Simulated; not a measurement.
# Relaxation around a Sn interstitial in SnO₂

A Sn interstitial in SnO₂, a crystal with space group Pnnm: neutral, in a supercell of 49 atoms. The atoms were relaxed with PBEsol.

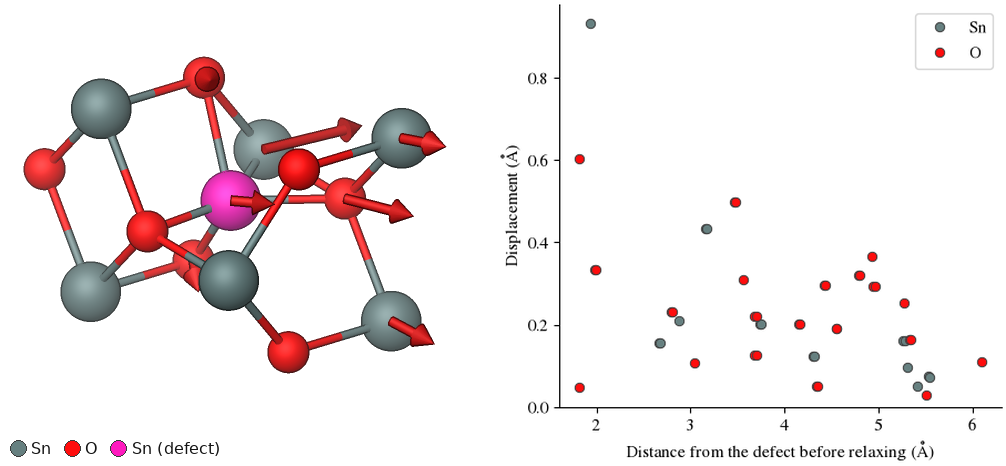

Left: the surroundings of the defect before relaxing, with arrows 2 times as long as the displacements. Right: how far each other atom moves.

The nearest neighbours of the Sn atom are four O and one Sn. Their distance from it grows from 1.91 to 2.16 Å on average. Two O from farther out come as near as that, 2.43 Å away. Sn itself leaves the site's centre by 0.35 Å. The largest displacement of another atom is 0.93 Å; beyond 3.4 Å, half the shortest distance between a defect and its periodic image, no atom moves by more than 0.50 Å.

The run (relaxation of atoms, PBEsol, Sn17O32, 49 atoms, k-mesh 1×1×1, cutoff 420 eV) took 49 s on 4 threads of Arm Neoverse V2, shared host.
